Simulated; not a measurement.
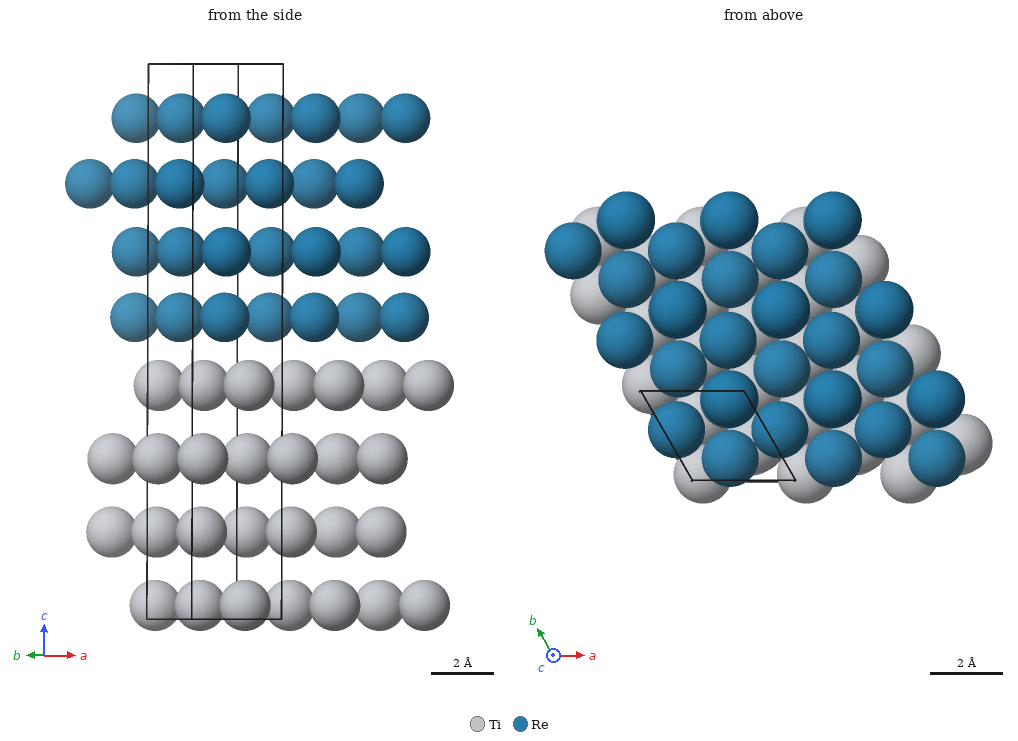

A spheres-only picture of a periodic stack of two materials, seen from the side and from above; the box is the simulation cell in a reduced setting, and 3×3 cells are drawn in the plane (a layer on the cell's face shows at both ends).

What are the two materials, and along which planes are they stacked?

Answer. Ti (1 1 1) (Fm-3m, 4 atoms) and Re (1 1 1) (Fm-3m, 4 atoms).

Give the in-plane cell and the period of the stack.

Answer. The in-plane vectors are 2.91 and 2.91 Å long, those of Ti, to which Re is strained; the stack repeats after 18.0 Å.

The atoms and the stacking vector were relaxed with the program, DFT PBE, scalar-relativistic, plane waves, PAW, the in-plane cell held. The two parents, named as they started, are listed structures, not always the stable forms, and thin layers can change their stacking on relaxation.

The PBE cell relaxation behind this (8 atoms in its input) took 22 min of wall time on one thread of Intel Xeon at 2.5 GHz (Skylake/Cascade Lake), with a peak memory of 0.83 GiB. The host was shared with other jobs. The program was a development build.
